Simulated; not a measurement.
## Sr4P2O (I4/mmm): the host for defect calculations

Aim: the runs on the perfect crystal Sr4P2O (I4/mmm) that a defect calculation needs first.

Main program and level: unnamed code; plane-wave PAW DFT, PBEsol; single point of the host's primitive cell on a dense mesh, in the first sound run; inputs show where later runs differ.

### 1. The starting structure

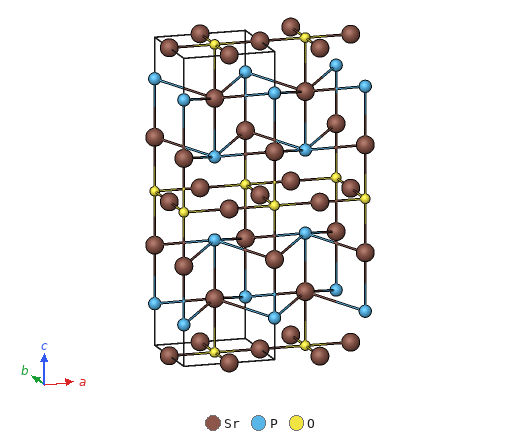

The starting structure, seen slightly off an axis (strontium brown, phosphorus blue, oxygen yellow). 2×1×1 cells are drawn. This picture shows the conventional cell, with its axes. Some periodic images of atoms are drawn too.

### 2. Primitive cell on a dense mesh

A dense mesh gives the host's converged energy, against which the supercell's sampling is tested.

Contents of dense/input.yaml:

```yaml
crystal:
  lattice:
    - [-2.3802618953, 2.3802618953, 7.9111591764]
    - [2.3802618953, -2.3802618953, 7.9111591764]
    - [2.3802618953, 2.3802618953, -7.9111591764]
  atoms:
    - { symbol: Sr, position: [0.6751251326, 0.6751251326, 0.0] }
    - { symbol: Sr, position: [0.3248748674, 0.3248748674, 0.0] }
    - { symbol: Sr, position: [0.5, 0.0, 0.5] }
    - { symbol: Sr, position: [0.0, 0.5, 0.5] }
    - { symbol: P, position: [0.8650906615, 0.8650906615, 0.0] }
    - { symbol: P, position: [0.1349093385, 0.1349093385, 0.0] }
    - { symbol: O, position: [0.5, 0.5, 0.0] }
basis:
  ecutwfc: 420
  xc_grid: 2
hamiltonian:
  xc: pbesol
kpoints:
  mp_grid: { grid: [8, 8, 8] }
scf:
  occupations: { method: fermi_dirac, width: 0.01 }
  max_iter: 80
```

The run is started by

```bash
dft run input.yaml --threads 4 --pin off --max-ram 7536MiB --backend cpu --events-out ev --progress --plain --runs-dir out
```

Numbers of over 12 decimals in the logs are rounded to 6 here.

The log of the run:

```text
[... repeated set-up lines and file paths are left out, and long positions are rounded to six places ...]
basis.fft_grid_basis auto: the FFT boxes are laid along the combinations [[1, 0, 1], [0, 1, 1], [0, 0, 1]] of the cell's own vectors, 4.761, 4.761 and 8.598 Å long. The dense box has 32×32×60 points. [...]
Engine: dft, x86_64-unknown-linux-gnu
Pseudopotentials: kind: paw
Pseudopotential: Sr, paw, valence charge 10, recommended cutoff 420 eV (normal), Sr.paw
Pseudopotential: P, paw, valence charge 5, recommended cutoff 420 eV (normal), P.paw
Pseudopotential: O, paw, valence charge 6, recommended cutoff 420 eV (normal), O.paw
Functional definition: PBEsol
  exchange = pbesol_x
  correlation = pbesol_c
Crystal: 7 atoms, lattice volume = 179.287 Å³
Basis set: ecut = 420 eV, 3507 PW (Γ), FFT grids on a1+a3, a2+a3, a3, exchange–correlation on 64×64×120 points (8 copies of the dense FFT grid, shifted against one another)
Bands: 35, of which v1, the nominal top of the filled ones, is band 28 counted from 1 (27 counted from 0)
Symmetry: 16 space group operations
Space group: I4/mmm (ITA 139), of the structure as read, at distance tolerance 5.6e-5 Å
k-points: 59 of 512
Non-local potential: Sr, projectors of the file, l = 0: 3, l = 1: 2, l = 2: 2
Non-local potential: P, projectors of the file, l = 0: 2, l = 1: 2, l = 2: 2
Non-local potential: O, projectors of the file, l = 0: 2, l = 1: 2, l = 2: 1
PAW form: soft (Blöchl's): semilocal exchange-correlation on the pseudo side does not see the compensation charge
PAW frozen core: Sr, regenerated for the run's functional, and the local potential with it (the file was generated under x = pbe(κ = 0.804, μ = 0.219515), c = pbe(β = 0.066725))
PAW frozen core: P, regenerated for the run's functional, and the local potential with it (the file was generated under x = pbe(κ = 0.804, μ = 0.219515), c = pbe(β = 0.066725))
PAW frozen core: O, regenerated for the run's functional, and the local potential with it (the file was generated under x = pbe(κ = 0.804, μ = 0.219515), c = pbe(β = 0.066725))
PAW one-centre angular grid: Sr, 110 points (default); XC on 64 Gauss nodes
PAW one-centre angular grid: P, 110 points (default); XC on 64 Gauss nodes
PAW one-centre angular grid: O, 110 points (default); XC on 64 Gauss nodes
Initial density: superposition of atomic densities (neutral atoms: chi_scale 0, normalization atom), corrected by the library's trained network
Initial wavefunctions: pseudopotential atomic-orbital guess
Functional: x = pbesol(κ = 0.804, μ = 0.123457), c = pbesol(β = 0.046)
SCF iter   1: F=—  HF=-16018.396914 eV  |F-HF|=—  |Δ(HF+E_count)|=         —  Δρ=7.77e-3  dr2=1.25e-1  ethr=1.77e-3  ⟨swp⟩=14.2  Hψ=15065  notcnv=0
preconditioner: auto → Resta (q_TF=auto, 2.247 Å⁻¹)  ε∞=3.1  [insulator: Δε(μ)=1.009 eV  Ē_g=13.394 eV  σ=0.010 eV  W_gap=1.00  n_scr=32 (ndim 8)  ℏωp=19.2 eV  f_vac=0.000  D(μ)=0.00/eV (n_scr^D=0)  ε∞_Penn≈3.1]
SCF iter   2: F=—  HF=-16018.372906 eV  |F-HF|=—  |Δ(HF+E_count)|=   2.40e-2  Δρ=4.03e-3  dr2=2.12e-2  ethr=2.23e-4  ⟨swp⟩=3.2  Hψ=4462  notcnv=0  defer=105
SCF iter   3: F=—  HF=-16018.368546 eV  |F-HF|=—  |Δ(HF+E_count)|=   4.36e-3  Δρ=8.77e-4  dr2=1.71e-3  ethr=3.78e-5  ⟨swp⟩=2.6  Hψ=3755  notcnv=0  defer=57
automatic band count: iteration 3 solves 34 bands in place of 35: the levels show a gap, and the empty bands left out lie too high to hold charge; the band table lists the bands solved (type scf.n_extra_bands for more)
SCF iter   4: F=—  HF=-16018.368381 eV  |F-HF|=—  |Δ(HF+E_count)|=   1.65e-4  Δρ=2.82e-4  dr2=1.44e-4  ethr=3.06e-6  ⟨swp⟩=2.0  Hψ=2594  notcnv=0  defer=57
SCF iter   5: F=—  HF=-16018.368378 eV  |F-HF|=—  |Δ(HF+E_count)|=   2.95e-6  Δρ=4.50e-5  dr2=4.08e-6  ethr=2.57e-7  ⟨swp⟩=2.4  Hψ=2882  notcnv=0  defer=57
SCF iter   6: F=—  HF=-16018.368380 eV  |F-HF|=—  |Δ(HF+E_count)|=   2.18e-6  Δρ=1.09e-5  dr2=3.94e-7  ethr=7.29e-9  ⟨swp⟩=2.5  Hψ=3166  notcnv=0  defer=57
SCF iter   7: F=-16018.368380 eV  HF=-16018.368380 eV  |F-HF|=3.51e-8  |Δ(HF+E_count)|=   1.12e-7  Δρ=3.34e-6  dr2=6.31e-8  ethr=3.20e-10  ⟨swp⟩=3.4  Hψ=5135  notcnv=0
SCF 1 converged in 7 iterations: F = -16018.368380 eV  dr2 = 6.31e-8
  greatest PAW one-centre occupation: 0.987 electrons in one spin orbital (limit 2), on the Sr atom at site 2 (counted from 0), in its partial waves of l = 0
SCF converged after 7 iterations
Free energy (F): -16018.368380 eV
Harris-Foulkes:  -16018.368380 eV  (|F-HF|=3.51e-8)
Internal energy: -16018.368380 eV  (E = F + TS)
E sigma→0 (E₀):  -16018.368380 eV
Fermi energy:    7.909168 eV
--- Per-component energies (eV) ---
  E_band       = -356.181160
  E_kinetic    = 1298.907528
  E_local      = -3465.712309  (includes V_loc(G=0)·N_el)
  E_nonlocal   = 930.030452
  E_hartree    = 981.435503
  E_xc         = -884.573282
  E_vxc        = -865.066173  (∫ρ·V_xc dr)
  E_paw        = -11838.280932  (= ΣΔE_a)
  E_vpaw       = -217.210792  (= ΣTr[D̂ρ^β])
  E_aug_tail   = 0.002424  (compensation charges beyond the density's cutoff)
  E_ewald      = -3040.842634
  E_core_change = 0.664870  (= ΣΔE_core)
  E_smearing   = -0.000000  (= −TS)
  E_closure    = -0.000000  (closes the sum)
  Σ components = -16018.368380   (vs F -16018.368380, Δ=0.00e0)
```

Wall time 4.3 s (4 threads of Intel Xeon Platinum 8375C at 2.90GHz (Ice Lake), shared host); peak memory 0.66 GiB.

In the SCF lines HF is the Harris–Foulkes energy and dr2 the Hartree energy of the density residual, in eV; the loop may stop once dr2 is under the threshold and the program's other checks hold. Hψ counts applications of the Hamiltonian.

### 3. Self-consistent run

This step: plane-wave PAW DFT, PBEsol; single point of the defect-free supercell, a test of its k-points.

System of this step: Sr4P2O (I4/mmm). The cell holds 56 atoms: 32 Sr, 16 P and 8 O. Cell: a = 9.521 Å, b = 9.521 Å, c = 15.822 Å, α = 90.0°, β = 90.0°, γ = 90.0°.

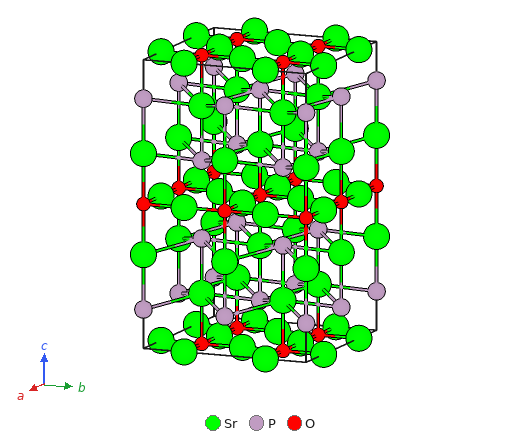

The cell of this step (strontium green, phosphorus pink, oxygen red). Some periodic images of atoms are drawn too.

Contents of pristine.sampling/input.yaml:

```yaml
crystal:
  lattice:
    - [9.5210475814, 0.0, 0.0]
    - [0.0, 9.5210475814, 0.0]
    - [0.0, 0.0, 15.8223183528]
  atoms:
    - { symbol: Sr, position: [0.0, 0.0, 0.6751251326] }
    - { symbol: Sr, position: [0.25, 0.25, 0.1751251326] }
    - { symbol: Sr, position: [0.0, 0.0, 0.3248748674] }
    - { symbol: Sr, position: [0.25, 0.25, 0.8248748674] }
    - { symbol: Sr, position: [0.0, 0.25, 0.0] }
    - { symbol: Sr, position: [0.25, 0.0, 0.5] }
    - { symbol: Sr, position: [0.0, 0.25, 0.5] }
    - { symbol: Sr, position: [0.25, 0.0, 0.0] }
    - { symbol: P, position: [0.0, 0.0, 0.8650906615] }
    - { symbol: P, position: [0.25, 0.25, 0.3650906615] }
    - { symbol: P, position: [0.0, 0.0, 0.1349093385] }
    - { symbol: P, position: [0.25, 0.25, 0.6349093385] }
    - { symbol: O, position: [0.0, 0.0, 0.5] }
    - { symbol: O, position: [0.25, 0.25, 0.0] }
    - { symbol: Sr, position: [0.0, 0.5, 0.6751251326] }
    - { symbol: Sr, position: [0.25, 0.75, 0.1751251326] }
    - { symbol: Sr, position: [0.0, 0.5, 0.3248748674] }
    - { symbol: Sr, position: [0.25, 0.75, 0.8248748674] }
    - { symbol: Sr, position: [0.0, 0.75, 0.0] }
    - { symbol: Sr, position: [0.25, 0.5, 0.5] }
    - { symbol: Sr, position: [0.0, 0.75, 0.5] }
    - { symbol: Sr, position: [0.25, 0.5, 0.0] }
    - { symbol: P, position: [0.0, 0.5, 0.8650906615] }
    - { symbol: P, position: [0.25, 0.75, 0.3650906615] }
    - { symbol: P, position: [0.0, 0.5, 0.1349093385] }
    - { symbol: P, position: [0.25, 0.75, 0.6349093385] }
    - { symbol: O, position: [0.0, 0.5, 0.5] }
    - { symbol: O, position: [0.25, 0.75, 0.0] }
    - { symbol: Sr, position: [0.5, 0.0, 0.6751251326] }
    - { symbol: Sr, position: [0.75, 0.25, 0.1751251326] }
    - { symbol: Sr, position: [0.5, 0.0, 0.3248748674] }
    - { symbol: Sr, position: [0.75, 0.25, 0.8248748674] }
    - { symbol: Sr, position: [0.5, 0.25, 0.0] }
    - { symbol: Sr, position: [0.75, 0.0, 0.5] }
    - { symbol: Sr, position: [0.5, 0.25, 0.5] }
    - { symbol: Sr, position: [0.75, 0.0, 0.0] }
    - { symbol: P, position: [0.5, 0.0, 0.8650906615] }
    - { symbol: P, position: [0.75, 0.25, 0.3650906615] }
    - { symbol: P, position: [0.5, 0.0, 0.1349093385] }
    - { symbol: P, position: [0.75, 0.25, 0.6349093385] }
    - { symbol: O, position: [0.5, 0.0, 0.5] }
    - { symbol: O, position: [0.75, 0.25, 0.0] }
    - { symbol: Sr, position: [0.5, 0.5, 0.6751251326] }
    - { symbol: Sr, position: [0.75, 0.75, 0.1751251326] }
    - { symbol: Sr, position: [0.5, 0.5, 0.3248748674] }
    - { symbol: Sr, position: [0.75, 0.75, 0.8248748674] }
    - { symbol: Sr, position: [0.5, 0.75, 0.0] }
    - { symbol: Sr, position: [0.75, 0.5, 0.5] }
    - { symbol: Sr, position: [0.5, 0.75, 0.5] }
    - { symbol: Sr, position: [0.75, 0.5, 0.0] }
    - { symbol: P, position: [0.5, 0.5, 0.8650906615] }
    - { symbol: P, position: [0.75, 0.75, 0.3650906615] }
    - { symbol: P, position: [0.5, 0.5, 0.1349093385] }
    - { symbol: P, position: [0.75, 0.75, 0.6349093385] }
    - { symbol: O, position: [0.5, 0.5, 0.5] }
    - { symbol: O, position: [0.75, 0.75, 0.0] }
basis:
  ecutwfc: 420
  xc_grid: 2
hamiltonian:
  xc: pbesol
kpoints:
  mp_grid: { grid: [1, 1, 1], shift: [0.25, 0.25, 0.25] }
scf:
  occupations: { method: fermi_dirac, width: 0.01 }
  max_iter: 80
```

The log of the run:

```text
[...]
Crystal: 56 atoms, lattice volume = 1434.299 Å³
Basis set: ecut = 420 eV, 28029 PW (Γ), exchange–correlation on 128×128×216 points (8 copies of the dense FFT grid, shifted against one another)
Bands: 280, of which v1, the nominal top of the filled ones, is band 224 counted from 1 (223 counted from 0)
Symmetry: 32 space group operations
k-points: 1
[...]
SCF iter   1: F=—  HF=-128147.312106 eV  |F-HF|=—  |Δ(HF+E_count)|=         —  Δρ=7.80e-3  dr2=1.02e0  ethr=1.77e-3  ⟨swp⟩=15.0  Hψ=2110  notcnv=0  defer=7
[...]
SCF iter   7: F=-128147.073747 eV  HF=-128147.073747 eV  |F-HF|=2.47e-7  |Δ(HF+E_count)|=   1.23e-6  Δρ=2.69e-6  dr2=3.92e-7  ethr=2.23e-10  ⟨swp⟩=4.0  Hψ=584  notcnv=0
SCF 1 converged in 7 iterations: F = -128147.073747 eV  dr2 = 3.92e-7
[...]
SCF converged after 7 iterations
Free energy (F): -128147.073747 eV
[...]
Internal energy: -128147.073747 eV  (E = F + TS)
E sigma→0 (E₀):  -128147.073747 eV
Fermi energy:    8.190819 eV
[...]
```

Wall time 6 s (4 threads); peak memory 2.2 GiB.

Numbers from this step:

* energy over dense mesh: -0.002263 eV/atom

(Part 1 of 2 ends here.)

[Logs are printed without paths, hosts, clocks, repeated set-up lines and the standing remarks that a program may print on its own settings, such as how far it seeks lower states.]

[Hosts, paths, dates, database ids (printed as entryN), source tags and the programs' standing remarks are cut or masked in the printed files.]

[Runs of the host that timed out are not shown.]

[For some hosts the program warned that the k-mesh of the response run may be too coarse for force constants and the static dielectric constant; such warnings are not always shown.]
